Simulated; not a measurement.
# BePd: a two-dimensional strain map

Aim: for BePd, map the energy over biaxial and axial strain.

Program: an electronic-structure code. Level of theory: DFT PBE, scalar-relativistic, plane waves, PAW. These are calculated values, not measurements.

**1. The structure to begin with**

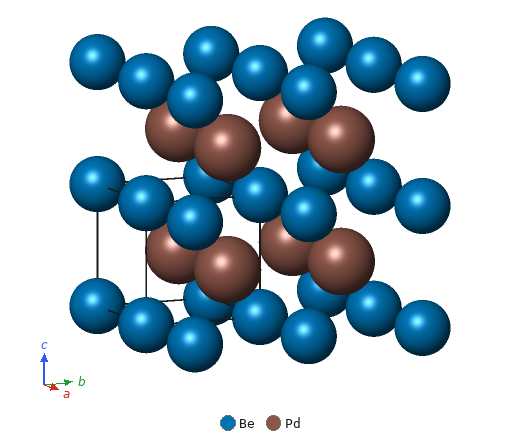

Start, viewed slightly off an axis; beryllium blue, palladium brown. 2×2×2 cells are drawn. Atoms on the faces are drawn again on the opposite ones.

Coordinates:

```cif
data_structure
_symmetry_space_group_name_H-M 'P 1'
_symmetry_Int_Tables_number 1
_cell_length_a 2.8130
_cell_length_b 2.8130
_cell_length_c 2.8130
_cell_angle_alpha 90.000
_cell_angle_beta 90.000
_cell_angle_gamma 90.000
_cell_volume 22.26
loop_
_atom_site_label
_atom_site_type_symbol
_atom_site_fract_x
_atom_site_fract_y
_atom_site_fract_z
_atom_site_occupancy
Be1 Be 0.00000 0.00000 0.00000 1
Pd1 Pd 0.50000 0.50000 0.50000 1
```

No relaxation comes first: the listed cell is the starting point.

**2. The reference: the undisturbed cell on the scan's mesh**

input.yaml

```yaml
crystal:
  lattice:
    - [2.813, 0.0, 0.0]
    - [0.0, 2.813, 0.0]
    - [0.0, 0.0, 2.813]
  atoms:
    - { symbol: Be, position: [0.0, 0.0, 0.0] }
    - { symbol: Pd, position: [0.5, 0.5, 0.5] }
basis:
  ecutwfc: 420
kpoints:
  mp_grid: { grid: [16, 16, 16] }
hamiltonian:
  xc: pbe
scf:
  occupations: { method: gaussian, width: 0.15 }
output:
  forces: true
  stress: true
  eigenvalues: true
  write_density: true
  write_potential: true
  elf: true
  volumetric_format: npy
```

The run is started by

```sh
$ dft run input.yaml --threads 1 --pin off --max-ram 1228MiB --backend cpu --events-out ev --progress --plain --runs-dir out
```

The program printed, shortened:

```text
Warning: RAYON_NUM_THREADS=1 ignored (pool sized by the plan → 1); use --threads N
[...]
Pseudopotentials: kind: paw
Pseudopotential: Be, paw, valence charge 2, recommended cutoff 420 eV (normal), Be.paw
Pseudopotential: Pd, paw, valence charge 18, recommended cutoff 420 eV (normal), Pd.paw
Functional definition: PBE
[...]
Crystal: 2 atoms, lattice volume = 22.259 Å³
Basis set: ecut = 420 eV, 461 PW (Γ), exchange–correlation on 40×40×40 points (8 copies of the dense FFT grid, shifted against one another)
Bands: 14, of which v1, the nominal top of the filled ones, is band 10 counted from 1 (9 counted from 0)
Symmetry: 48 space group operations
Space group: Pm-3m (ITA 221), of the structure as read, at distance tolerance 2.8e-5 Å
[...]
SCF converged after 6 iterations
Free energy (F): -7066.771634 eV
[...]
E sigma→0 (E₀):  -7066.766871 eV
Entropy (-TS):   -0.009525 eV (-4.763 meV/atom)
Fermi energy:    16.935826 eV
[...]
--- Forces (eV/Å), atoms counted from 1 ---
  atom   1  Be     0.00000000    -0.00000000    -0.00000000
  atom   2  Pd     0.00000000    -0.00000000    -0.00000000
[...]
--- Stress (GPa, compression-positive) ---
        3.061041       0.000000       0.000000
       -0.000000       3.061041       0.000000
        0.000000       0.000000       3.061041
  P = ⅓ Tr σ = 3.0610 GPa (30.610 kbar)
--- Band table (eV; the first three rows and the last of 165) ---
  k-point 0: bands = ["-68.4983", "-34.1362", "-34.1362", "-34.1362", "7.2606", "11.3441", "11.3441", "14.5915", "14.5915", "14.5915", "22.2875", "22.2875", "22.2875", "31.1669"]
[...]
```

It took 2 s on 1 thread of an x86-64 CPU, shared host; peak memory 0.37 GiB.

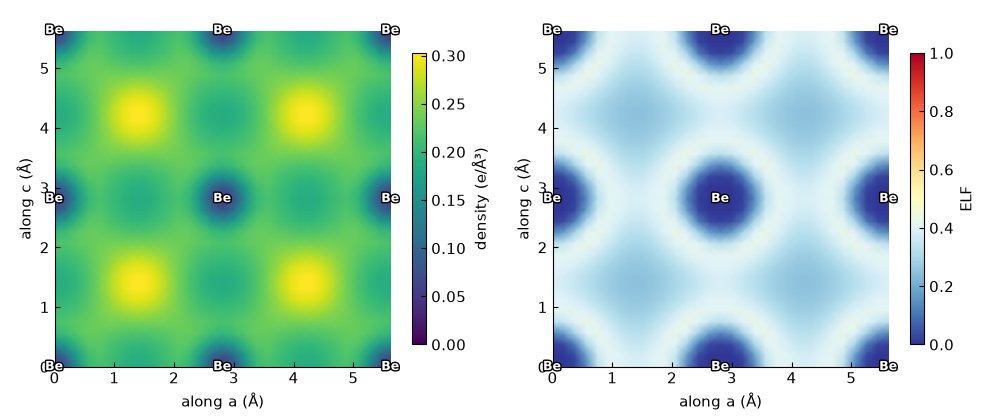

Density (left) and ELF (right) in a lattice plane of the grid's cell (edges 2.81 and 2.81 Å, at 0.000 of the third edge), which holds Be. Only atoms in the plane are labelled. Both are smooth fields of the valence electrons: close to the nuclei they are not physical.

Reference values: F = -7066.7716 eV; pressure 3.06 GPa; largest force 0.000 eV/Å; gap on the mesh none (metal).

**3. Variant: ecutwfc left out**

Changes to input.yaml since step 2:

```diff
@@ -8,4 +8,2 @@
     - { symbol: Pd, position: [0.5, 0.5, 0.5] }
-basis:
-  ecutwfc: 420
 kpoints:
@@ -18,7 +16,3 @@
   forces: true
+  eigenvalues: true
   stress: true
-  eigenvalues: true
-  write_density: true
-  write_potential: true
-  elf: true
-  volumetric_format: npy
```

The run is started by

```sh
$ dft run input.yaml --threads 1 --pin off --max-ram 1228MiB --backend cpu --events-out ev --progress --plain --runs-dir out
```

The program printed, shortened:

```text
Warning: RAYON_NUM_THREADS=1 ignored (pool sized by the plan → 1); use --threads N
[...]
Pseudopotentials: kind: paw
Pseudopotential: Be, paw, valence charge 2, recommended cutoff 420 eV (normal), Be.paw
Pseudopotential: Pd, paw, valence charge 18, recommended cutoff 420 eV (normal), Pd.paw
Functional definition: PBE
[...]
Crystal: 2 atoms, lattice volume = 22.259 Å³
[...]
  atom   2  Pd     0.00000000    -0.00000000     0.00000000
[...]
--- Stress (GPa, compression-positive) ---
        3.061035       0.000000       0.000000
        0.000000       3.061035       0.000000
        0.000000       0.000000       3.061035
  P = ⅓ Tr σ = 3.0610 GPa (30.610 kbar)
--- Band table (eV; the first three rows and the last of 165) ---
  k-point 0: bands = ["-68.4983", "-34.1362", "-34.1362", "-34.1362", "7.2606", "11.3441", "11.3441", "14.5915", "14.5915", "14.5915", "22.2875", "22.2875", "22.2875", "31.1669"]
[...]
```

Wall time 1.5 s (1 thread of an x86-64 CPU, shared host); peak memory 0.38 GiB.

```tsv
run	ending	energy change	pressure (GPa)	gap (eV)	force (eV/Å)	cycles	time
step 2	converged	0	3.1	0.00	0.00	6	2 s
variant	converged	0.0 meV/atom	3.1	0.00	0.00	6	1.5 s
```

The changed keys (ecutwfc) make no visible difference here (energy 0.0 meV/atom).

**4. Setting up a two-dimensional strain map**

The cell is strained by p along both x and y and by q along z, with fractional coordinates fixed.

**5. Point p = -0.030, q = -0.030**

Changes to input.yaml since step 2:

```diff
@@ -2,5 +2,5 @@
   lattice:
-    - [2.813, 0.0, 0.0]
-    - [0.0, 2.813, 0.0]
-    - [0.0, 0.0, 2.813]
+    - [2.72861, 0.0, 0.0]
+    - [0.0, 2.72861, 0.0]
+    - [0.0, 0.0, 2.72861]
   atoms:
@@ -20,5 +20 @@
   eigenvalues: true
-  write_density: true
-  write_potential: true
-  elf: true
-  volumetric_format: npy
```

The run is started by

```sh
$ dft run input.yaml --threads 1 --pin off --max-ram 1228MiB --backend cpu --events-out ev --progress --plain --runs-dir out
```

The program printed, shortened:

```text
Warning: RAYON_NUM_THREADS=1 ignored (pool sized by the plan → 1); use --threads N
[...]
Pseudopotentials: kind: paw
Pseudopotential: Be, paw, valence charge 2, recommended cutoff 420 eV (normal), Be.paw
Pseudopotential: Pd, paw, valence charge 18, recommended cutoff 420 eV (normal), Pd.paw
Functional definition: PBE
[...]
Crystal: 2 atoms, lattice volume = 20.315 Å³
[...]
  atom   2  Pd     0.00000000    -0.00000000     0.00000000
[...]
--- Stress (GPa, compression-positive) ---
       24.091330       0.000000       0.000000
        0.000000      24.091330       0.000000
        0.000000       0.000000      24.091330
  P = ⅓ Tr σ = 24.0913 GPa (240.913 kbar)
--- Band table (eV; the first three rows and the last of 165) ---
  k-point 0: bands = ["-66.7851", "-32.3985", "-32.3985", "-32.3985", "8.6201", "12.7038", "12.7038", "16.4645", "16.4645", "16.4645", "24.4916", "24.4916", "24.4916", "33.9477"]
[...]
```

Run time: 1.5 s. Hardware: 1 thread of an x86-64 CPU, shared host; peak memory 0.38 GiB.

**6. Point p = -0.030, q = 0.000**

Changes to input.yaml since step 5:

```diff
@@ -4,3 +4,3 @@
     - [0.0, 2.72861, 0.0]
-    - [0.0, 0.0, 2.72861]
+    - [0.0, 0.0, 2.813]
   atoms:
```

The run is started by

```sh
$ dft run input.yaml --threads 1 --pin off --max-ram 1228MiB --backend cpu --events-out ev --progress --plain --runs-dir out
```

The program printed, shortened:

```text
Warning: RAYON_NUM_THREADS=1 ignored (pool sized by the plan → 1); use --threads N
[...]
Pseudopotentials: kind: paw
Pseudopotential: Be, paw, valence charge 2, recommended cutoff 420 eV (normal), Be.paw
Pseudopotential: Pd, paw, valence charge 18, recommended cutoff 420 eV (normal), Pd.paw
Functional definition: PBE
[...]
Crystal: 2 atoms, lattice volume = 20.944 Å³
[...]
  atom   2  Pd     0.00000000    -0.00000000     0.00000000
[...]
--- Stress (GPa, compression-positive) ---
       16.691576       0.000000       0.000000
        0.000000      16.691576       0.000000
        0.000000       0.000000      15.562309
  P = ⅓ Tr σ = 16.3152 GPa (163.152 kbar)
--- Band table (eV; the first three rows and the last of 405) ---
  k-point 0: bands = ["-67.3710", "-32.9995", "-32.9887", "-32.9887", "8.1502", "12.1863", "12.2828", "15.7796", "15.7796", "15.9223", "23.1313", "24.0499", "24.0499", "32.7724"]
[...]
```

It took 3.3 s on 1 thread of an x86-64 CPU, shared host; peak memory 0.43 GiB.

**7. p = -0.030, q = 0.030**

Changes to input.yaml since step 6:

```diff
@@ -4,3 +4,3 @@
     - [0.0, 2.72861, 0.0]
-    - [0.0, 0.0, 2.813]
+    - [0.0, 0.0, 2.89739]
   atoms:
```

The run is started by

```sh
$ dft run input.yaml --threads 1 --pin off --max-ram 1228MiB --backend cpu --events-out ev --progress --plain --runs-dir out
```

The program printed, shortened:

```text
[...]
SCF converged after 6 iterations
Free energy (F): -7066.739030 eV
[...]
E sigma→0 (E₀):  -7066.736598 eV
Entropy (-TS):   -0.004864 eV (-2.432 meV/atom)
Fermi energy:    17.567158 eV
[...]
--- Forces (eV/Å), atoms counted from 1 ---
  atom   1  Be    -0.00000000     0.00000000     0.00000000
  atom   2  Pd     0.00000000     0.00000000     0.00000000
[...]
--- Stress (GPa, compression-positive) ---
       11.161783       0.000000       0.000000
        0.000000      11.161783       0.000000
        0.000000       0.000000       7.251096
  P = ⅓ Tr σ = 9.8582 GPa (98.582 kbar)
--- Band table (eV; the first three rows and the last of 405) ---
  k-point 0: bands = ["-67.9207", "-33.5700", "-33.5358", "-33.5358", "7.7112", "11.7049", "11.8608", "15.1478", "15.1478", "15.4171", "21.8755", "23.6310", "23.6310", "31.5119"]
[...]
```

Wall time 3.2 s (1 thread of an x86-64 CPU, shared host); peak memory 0.44 GiB.

**8. A further run, with the input changed**

input.yaml

```yaml
crystal:
  lattice:
    - [1.44391765, 0.0, 0.0]
    - [0.0, 1.44391765, 0.0]
    - [0.0, 0.0, 1.53323215]
  atoms:
    - { symbol: Be, position: [0.0, 0.0, 0.0] }
    - { symbol: Pd, position: [0.5, 0.5, 0.5] }
basis:
  ecutwfc: 420
kpoints:
  mp_grid: { grid: [16, 16, 16] }
hamiltonian:
  xc: pbe
scf:
  occupations: { method: gaussian, width: 0.15 }
  max_iter: 50
output:
  forces: true
  eigenvalues: true
  stress: true
```

The run is started by

```sh
$ dft run input.yaml --threads 1 --pin off --max-ram 1228MiB --backend cpu --events-out ev --progress --plain --runs-dir out
```

The program printed, shortened:

```text
Warning: RAYON_NUM_THREADS=1 ignored (pool sized by the plan → 1); use --threads N
[...]
Pseudopotentials: kind: paw
Pseudopotential: Be, paw, valence charge 2, recommended cutoff 420 eV (normal), Be.paw
Pseudopotential: Pd, paw, valence charge 18, recommended cutoff 420 eV (normal), Pd.paw
Functional definition: PBE
[...]
Crystal: 2 atoms, lattice volume = 3.197 Å³
[...]
  atom   2  Pd     0.00000000     0.00000000     0.00000000
[...]
--- Stress (GPa, compression-positive) ---
    19975.020341       0.000000       0.000000
        0.000000   19975.020341       0.000000
        0.000000       0.000000   17640.880343
  P = ⅓ Tr σ = 19196.9737 GPa (191969.737 kbar)
--- Band table (eV; the first three rows and the last of 405) ---
  k-point 0: bands = ["7.4822", "56.3604", "61.7394", "61.7394", "78.6715", "79.6319", "121.0943", "121.0943", "124.0367", "124.8718", "131.5462", "134.7329", "134.7329", "141.4263"]
[...]
```

It took 2 s on 1 thread of an x86-64 CPU, shared host; peak memory 0.34 GiB.

**9. Can this result be trusted?**

This run ends as converged. It gives a pressure of 19197 GPa, far from the sound run.

A unit slip has squeezed all distances to about half. The shortest distance in the input is 1.28 Å, between atoms 1 (Be) and 2 (Pd).

What to do: give the lengths in the unit that the input reads.

```tsv
run	ending	energy change	pressure (GPa)	gap (eV)	force (eV/Å)	cycles	time
step 7	converged	0	9.9	0.00	0.00	6	3.2 s
altered	converged	+115.03 eV/atom	19197.0	0.00	0.00	8	2 s
```

Changing the structure moves the energy by +115.03 eV/atom, and the pressure goes from 9.9 to 19197.0 GPa. Cost: 8 SCF cycles against 6, 2 s against 3.2 s.

**10. At p = 0.000, q = -0.030**

Changes to input.yaml since step 7:

```diff
@@ -2,5 +2,5 @@
   lattice:
-    - [2.72861, 0.0, 0.0]
-    - [0.0, 2.72861, 0.0]
-    - [0.0, 0.0, 2.89739]
+    - [2.813, 0.0, 0.0]
+    - [0.0, 2.813, 0.0]
+    - [0.0, 0.0, 2.72861]
   atoms:
```

The run is started by

```sh
$ dft run input.yaml --threads 1 --pin off --max-ram 1228MiB --backend cpu --events-out ev --progress --plain --runs-dir out
```

The program printed, shortened:

```text
Warning: RAYON_NUM_THREADS=1 ignored (pool sized by the plan → 1); use --threads N
[...]
Pseudopotentials: kind: paw
Pseudopotential: Be, paw, valence charge 2, recommended cutoff 420 eV (normal), Be.paw
Pseudopotential: Pd, paw, valence charge 18, recommended cutoff 420 eV (normal), Pd.paw
Functional definition: PBE
[...]
Crystal: 2 atoms, lattice volume = 21.591 Å³
[...]
  atom   2  Pd     0.00000000     0.00000000     0.00000000
[...]
--- Stress (GPa, compression-positive) ---
        8.068893       0.000000       0.000000
        0.000000       8.068893       0.000000
        0.000000       0.000000      12.013328
  P = ⅓ Tr σ = 9.3837 GPa (93.837 kbar)
--- Band table (eV; the first three rows and the last of 405) ---
  k-point 0: bands = ["-67.9388", "-33.5757", "-33.5757", "-33.5541", "7.6972", "11.7362", "11.8308", "15.1026", "15.2562", "15.2562", "22.7029", "22.7029", "23.6199", "31.9174"]
[...]
```

Run time: 3.3 s. Hardware: 1 thread of an x86-64 CPU, shared host; peak memory 0.45 GiB.

**11. p = 0.000, q = 0.030**

Changes to input.yaml since step 10:

```diff
@@ -4,3 +4,3 @@
     - [0.0, 2.813, 0.0]
-    - [0.0, 0.0, 2.72861]
+    - [0.0, 0.0, 2.89739]
   atoms:
```

The run is started by

```sh
$ dft run input.yaml --threads 1 --pin off --max-ram 1228MiB --backend cpu --events-out ev --progress --plain --runs-dir out
```

The program printed, shortened:

```text
[...]
SCF converged after 6 iterations
Free energy (F): -7066.773205 eV
[...]
E sigma→0 (E₀):  -7066.768916 eV
Entropy (-TS):   -0.008577 eV (-4.289 meV/atom)
Fermi energy:    16.279276 eV
[...]
--- Forces (eV/Å), atoms counted from 1 ---
  atom   1  Be    -0.00000000     0.00000000     0.00000000
  atom   2  Pd    -0.00000000     0.00000000     0.00000000
[...]
--- Stress (GPa, compression-positive) ---
       -2.033090       0.000000       0.000000
        0.000000      -2.033090       0.000000
        0.000000       0.000000      -2.068912
  P = ⅓ Tr σ = -2.0450 GPa (-20.450 kbar)
--- Band table (eV; the first three rows and the last of 405) ---
  k-point 0: bands = ["-69.0199", "-34.6644", "-34.6629", "-34.6629", "6.8524", "10.8783", "10.9661", "13.9867", "13.9867", "14.1059", "21.0557", "21.8945", "21.8945", "30.0682"]
[...]
```

It took 3.7 s on 1 thread of an x86-64 CPU, shared host; peak memory 0.44 GiB.

(Part 1 of 3 ends here.)
